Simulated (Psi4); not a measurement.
# C4H8 (isobutene): PBE/6-31G(d) (spherical functions)

Aim: the vertical singlet–triplet gap of C4H8 (isobutene) at PBE/6-31G* (spherical functions), from 2 runs. 

Program for the calculation: Psi4 1.11.

2 further runs of the same task are left out: 2 set aside as unsound or not needed.

**What was measured.**

From NIST CCCBDB, for the gas: dipole moment 0.5 D.

How close the calculation comes is told below.

## Step 1: Starting point

C4H8 has 12 atoms, charge 0, and is taken as a singlet. SMILES: `C=C(C)C`. The coordinates come from a PBE0-D4/def2-TZVP relaxation.

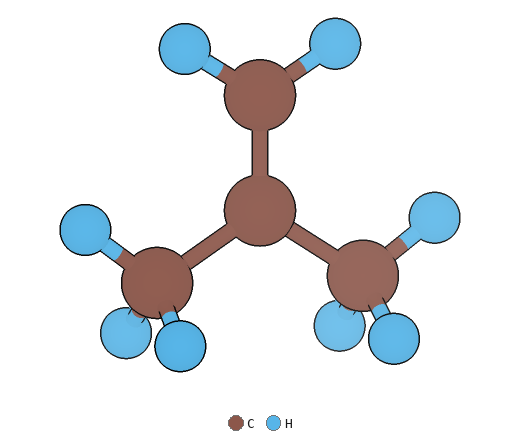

The structure, seen from a chosen angle (carbon brown, hydrogen blue).

## Step 2: Energy and gradient at PBE/6-31G(d) (spherical functions)

Contents of c4h8.xyz:

```xyz
12
C4H8
C     -0.574120     1.411480    -0.250890
C     -0.080110     0.196690    -0.034980
C      0.052960    -0.375770     1.340390
C      0.379100    -0.686080    -1.151630
H     -0.665480     1.815140    -1.253360
H     -0.904100     2.041770     0.567700
H     -0.516670    -1.306910     1.430310
H     -0.299190     0.318290     2.104310
H      1.096630    -0.627710     1.556930
H     -0.178340    -1.628870    -1.155760
H      0.254300    -0.208180    -2.123920
H      1.435040    -0.949860    -1.029100
```

Contents of calc.py:

```python
import psi4

psi4.set_memory('1600 MB')
psi4.set_num_threads(1)
psi4.core.set_output_file('psi4.out', False)

with open('c4h8.xyz') as f:
    atoms = ''.join(f.readlines()[2:])
mol = psi4.geometry('0 1\n' + atoms + 'symmetry c1\nno_reorient\nno_com')

psi4.set_options({
    'basis': '6-31G*',
    'puream': True,
    'e_convergence': 1e-09,
    'd_convergence': 1e-08,
    'scf_type': 'pk',
    'dft_radial_points': 99,
    'dft_spherical_points': 590,
})

e_tot, wfn = psi4.gradient('PBE', return_wfn=True)
psi4.oeprop(wfn, 'QUADRUPOLE', 'DIPOLE', 'LOWDIN_CHARGES', title='PBE')
print('gradient / Eh bohr^-1')
print(e_tot.np.round(6))
print(f'energy = {wfn.energy():.10f} Eh')
```

On the command line:

```
$ python calc.py
```

psi4.out:

```text
[...]
  Running in c1 symmetry.
[...]
  Nuclear repulsion =  120.176034512544106
[...]
  Multiplicity = 1
[...]
  Nalpha       = 16
  Nbeta        = 16
[...]
    Number of basis functions: 72
[...]
   @RKS iter   1:  -156.49578374502229   -9.65560e-02   1.29761e-02 DIIS/ADIIS
[...]
   @RKS iter  11:  -156.98702888821001   -9.37916e-13   4.47681e-09 DIIS
[...]
    Orbital Energies [Eh]
    ---------------------
    Doubly Occupied:
       1A     -9.892681     2A     -9.876022     3A     -9.875985
       4A     -9.864355     5A     -0.727153     6A     -0.621333
       7A     -0.606333     8A     -0.462314     9A     -0.398907
      10A     -0.390036    11A     -0.380931    12A     -0.335996
      13A     -0.319827    14A     -0.312537    15A     -0.290321
      16A     -0.205816
[...]
  @RKS Final Energy:  -156.98702888821001
   => Energetics <=
    Nuclear Repulsion Energy =            120.1760345125441063
    One-Electron Energy =                -447.7024160276840234
    Two-Electron Energy =                 195.0105194435028011
    DFT Exchange-Correlation Energy =     -24.4711668165728824
    Empirical Dispersion Energy =           0.0000000000000000
    VV10 Nonlocal Energy =                  0.0000000000000000
    Total Energy =                       -156.9870288882100056
[...]
  -Total Gradient:
     Atom            X                  Y                   Z
    ------   -----------------  -----------------  -----------------
       1        0.004520261399    -0.010987006806     0.001958819274
       2       -0.004091705175     0.009970219452    -0.001776628389
       3        0.000118454276    -0.000371054435     0.000593087824
       4        0.000248071730    -0.000499533715    -0.000435454773
       5        0.000990310797    -0.003619800445     0.006667741608
       6        0.002523352095    -0.005090048819    -0.005121235842
       7        0.003633630860     0.006515511286    -0.001448178985
       8        0.002288225271    -0.004346447425    -0.005845337464
       9       -0.006944406523     0.002056280905    -0.002273516017
      10        0.003349762529     0.006776343725     0.000705704563
      11        0.000593116366    -0.002734016460     0.007101105243
      12       -0.007227734436     0.002326267890    -0.000125527366
[...]
 Multipole Moments:
 ------------------------------------------------------------------------------------
     Multipole            Electronic (a.u.)      Nuclear  (a.u.)        Total (a.u.)
 ------------------------------------------------------------------------------------
 L = 1.  Multiply by 2.5417464519 to convert [e a0] to [Debye]
 Dipole X            :          2.1797904           -2.0991645            0.0806259
 Dipole Y            :         -5.3605074            5.1619570           -0.1985504
 Dipole Z            :          0.9528302           -0.9175565            0.0352737
 Magnitude           :                                                    0.2171797
 L = 2.  Multiply by 1.3450342976 to convert [e a0^2] to [Debye ang]
 Quadrupole XX       :        -48.3667255           28.1058927          -20.2608328
 Quadrupole XY       :         38.5739168          -39.0119137           -0.4379970
[...]
```

The script printed:

```text
gradient / Eh bohr^-1
[[ 0.00452  -0.010987  0.001959]
 [-0.004092  0.00997  -0.001777]
 [ 0.000118 -0.000371  0.000593]
 [ 0.000248 -0.0005   -0.000435]
 [ 0.00099  -0.00362   0.006668]
 [ 0.002523 -0.00509  -0.005121]
 [ 0.003634  0.006516 -0.001448]
 [ 0.002288 -0.004346 -0.005845]
 [-0.006944  0.002056 -0.002274]
 [ 0.00335   0.006776  0.000706]
 [ 0.000593 -0.002734  0.007101]
 [-0.007228  0.002326 -0.000126]]
energy = -156.9870288882 Eh
```

Wall time 18 s (1 thread of Intel Xeon 6975P-C (Granite Rapids), shared host); peak memory 0.92 GiB.

## Step 3: The triplet: a single-point energy at UPBE/6-31G(d) (spherical functions)

Contents of calc.inp:

```
memory 1600 mb

molecule mol {
  0 3
  C     -0.574120     1.411480    -0.250890
  C     -0.080110     0.196690    -0.034980
  C      0.052960    -0.375770     1.340390
  C      0.379100    -0.686080    -1.151630
  H     -0.665480     1.815140    -1.253360
  H     -0.904100     2.041770     0.567700
  H     -0.516670    -1.306910     1.430310
  H     -0.299190     0.318290     2.104310
  H      1.096630    -0.627710     1.556930
  H     -0.178340    -1.628870    -1.155760
  H      0.254300    -0.208180    -2.123920
  H      1.435040    -0.949860    -1.029100
  symmetry c1
  no_reorient
  no_com
}

set reference uks
set puream true
set e_convergence 1e-09
set d_convergence 1e-08
set scf_type pk
set dft_radial_points 99
set dft_spherical_points 590
set maxiter 100

energy("pbe/6-31G*")
```

On the command line:

```
$ psi4 -n 1 calc.inp calc.out
```

calc.out:

```text
[...]
  Running in c1 symmetry.
[...]
  Nuclear repulsion =  120.176034512544106
[...]
  Multiplicity = 3
[...]
  Nalpha       = 17
  Nbeta        = 15
[...]
    Number of basis functions: 72
[...]
   @UKS iter   1:  -156.33227009918446    6.69576e-02   1.28564e-02 DIIS/ADIIS
[...]
   @UKS iter  13:  -156.82084394282282   -6.25278e-13   4.10820e-09 DIIS
[...]
   @S^2 Observed:                2.006036790E+00
[...]
    Orbital Energies [Eh]
    ---------------------
    Alpha Occupied:
       1A     -9.879983     2A     -9.878899     3A     -9.874563
       4A     -9.874526     5A     -0.743987     6A     -0.623251
       7A     -0.620647     8A     -0.471567     9A     -0.408379
      10A     -0.392746    11A     -0.388569    12A     -0.336210
      13A     -0.322469    14A     -0.320019    15A     -0.290757
      16A     -0.252726    17A     -0.040870
    Alpha Virtual:
      18A      0.072923    19A      0.112415    20A      0.119846
      21A      0.133689    22A      0.144609    23A      0.146968
      24A      0.158635    25A      0.191585    26A      0.193485
[...]
  @UKS Final Energy:  -156.82084394282282
   => Energetics <=
    Nuclear Repulsion Energy =            120.1760345125441063
    One-Electron Energy =                -447.4641114813458671
    Two-Electron Energy =                 194.9943882525583945
    DFT Exchange-Correlation Energy =     -24.5271552265794526
    Empirical Dispersion Energy =           0.0000000000000000
    VV10 Nonlocal Energy =                  0.0000000000000000
    Total Energy =                       -156.8208439428228189
[...]
 Multipole Moments:
 ------------------------------------------------------------------------------------
     Multipole            Electronic (a.u.)      Nuclear  (a.u.)        Total (a.u.)
 ------------------------------------------------------------------------------------
 L = 1.  Multiply by 2.5417464519 to convert [e a0] to [Debye]
 Dipole X            :          2.1384205           -2.0991645            0.0392561
 Dipole Y            :         -5.2588910            5.1619570           -0.0969340
 Dipole Z            :          0.9347654           -0.9175565            0.0172089
 Magnitude           :                                                    0.1059876
[...]
```

Wall time 26 s (1 thread of Intel Xeon 6975P-C (Granite Rapids), shared host); peak memory 0.9 GiB.

## Step 4: What came out

Level: PBE/6-31G* (spherical functions).

```
                                        quantity          value
                           singlet: total energy  -156.98703 Eh
                          singlet: dipole moment         0.55 D
                            singlet: HOMO energy       -5.60 eV
                            singlet: LUMO energy        0.06 eV
                          singlet: HOMO–LUMO gap        5.66 eV
               singlet: largest force on an atom     0.619 eV/Å
                           triplet: total energy  -156.82084 Eh
                          triplet: dipole moment         0.27 D
     triplet: HOMO energy (highest over α and β)       -1.11 eV
                                   triplet: ⟨S²⟩          2.006
vertical energy of the triplet above the singlet       4.522 eV
```

What this shows: At this shape the triplet lies 4.52 eV (436 kJ/mol) above the singlet. The largest force (singlet) is 0.62 eV/Å: the shape isn't a stationary point for this species at this level. At PBE/6-31G*: The measured dipole moment is 0.50 D (NIST CCCBDB); the computed value is 0.05 D (10 %) too high.
